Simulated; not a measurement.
# Co2SeS: the cost of one run

Method: DFT PBE, scalar-relativistic, plane waves, PAW.

3 further runs of the same task are left out: 1 that didn't finish, 2 set aside as unsound or not needed.

## (1) The system as given

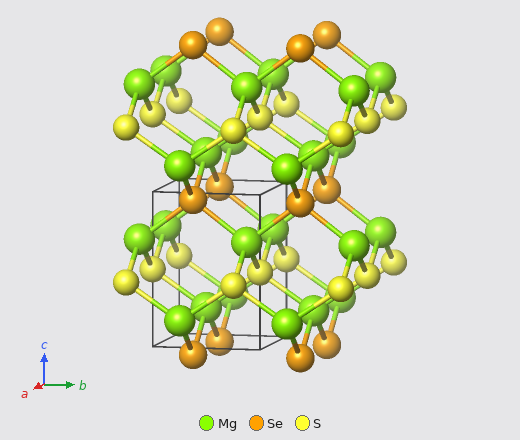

The starting structure, seen slightly off an axis (magnesium green, selenium orange, sulfur yellow). 2×2×2 cells are drawn. Atoms on the faces are drawn again on the opposite ones.

As a file:

```
CELL_PARAMETERS angstrom
4.13515 0.00000 0.00000
0.00000 4.13515 0.00000
0.00000 0.00000 5.83792
ATOMIC_POSITIONS crystal
Mg 0.50000 0.00000 0.73679
Mg 0.00000 0.50000 0.26321
Se 0.50000 0.50000 0.00000
S 0.00000 0.00000 0.50000
```

It goes back to an entry of the Materials Project, which need not be the stable form.

It is the result of an earlier relaxation at this level (volume 24.96 Å³/atom; gap on the mesh: 2.75 eV).

## (2) Swap Mg → Co

The start of Co2SeS: fractional positions of relaxed Mg2SeS, cell scaled by 0.960, a guess from tabulated radii. Atoms that may carry a moment start with parallel spins.

## (3) Quick check of gap, pressure and forces (Co2SeS)

input.yaml

```yaml
crystal:
  lattice:
    - [3.9708224089, 0.0, 0.0]
    - [0.0, 3.9708224089, 0.0]
    - [0.0, 0.0, 5.6059368113]
  atoms:
    - { symbol: Co, position: [0.5, 0.0, 0.7367941332], spin: 3.0 }
    - { symbol: Co, position: [0.0, 0.5, 0.2632058668], spin: 3.0 }
    - { symbol: Se, position: [0.5, 0.5, 0.0] }
    - { symbol: S, position: [0.0, 0.0, 0.5] }
basis:
  ecutwfc: 420
kpoints:
  mp_grid: { grid: [4, 4, 4] }
hamiltonian:
  xc: pbe
scf:
  occupations: { method: gaussian, width: 0.1 }
  lower_state_search: "off"
output:
  forces: true
  stress: true
  eigenvalues: true
  populations: true
magnetization:
  spin_polarized: true
```

Launch:

```console
> dft run input.yaml --threads 1 --pin off --max-ram 2560MiB --backend cpu --events-out ev --progress --plain --runs-dir out
```

**Question.** How long does this run take on 1 thread of Intel Xeon Platinum 8259CL at 2.50GHz (Skylake/Cascade Lake), shared host, and how much memory does it need?

About 18 s, with a peak of 0.45 GiB.
